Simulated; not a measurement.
# Electron bands of ZrO₂

ZrO₂, tetragonal, space group I4₁/amd (No. 141); a = 3.998 Å and c = 10.654 Å. The plot shows bands computed with PBEsol (a plane-wave cutoff of 600 eV and 8 × 8 × 8 k-points). Dots are the computed points. Zero is the top of the valence band.

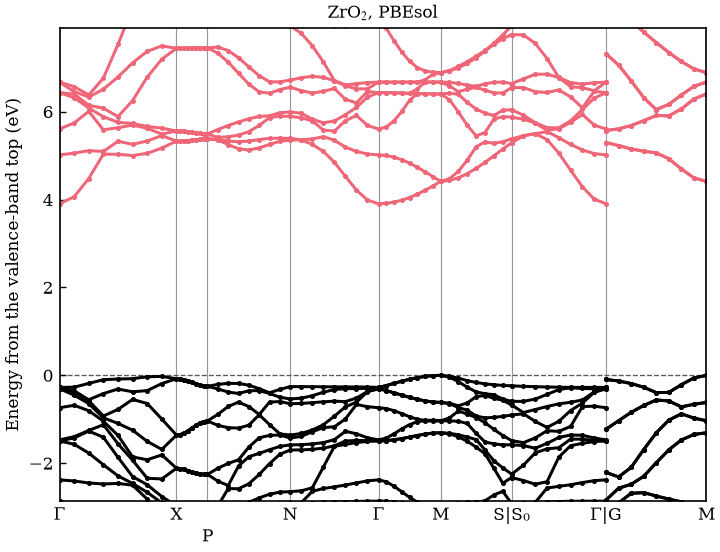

Along this path the valence-band top lies at M and the conduction-band bottom at Γ. That makes an indirect gap of 3.90 eV. Vertical transitions start at 4.12 eV, between Γ and M (about 38 % of the way from Γ). PBEsol as a rule gives too small a gap, so the measured one is probably larger. This is not the usual form of ZrO₂, which has the space group P2₁/c.

| point | highest filled (eV) | lowest empty (eV) | difference (eV) |
| --- | --- | --- | --- |
| Γ | −0.27 | 3.90 | 4.18 |
| X | −0.08 | 5.33 | 5.41 |
| P | −0.25 | 5.38 | 5.63 |
| N | −0.26 | 5.36 | 5.61 |
| M | 0.00 | 4.41 | 4.41 |
| S | −0.24 | 5.29 | 5.53 |
| S₀ | −0.24 | 5.29 | 5.53 |
| G | −0.09 | 5.30 | 5.39 |

The run (SCF, dense-mesh levels and bands, from a saved state, PBEsol, ZrO2, 6 atoms, k-mesh 8×8×8, cutoff 600 eV, dense mesh 12×12×12) took 14 s on 4 threads of Intel Xeon Platinum 8259CL at 2.50GHz (Skylake/Cascade Lake), shared host. The earlier runs whose files it reads are not counted.
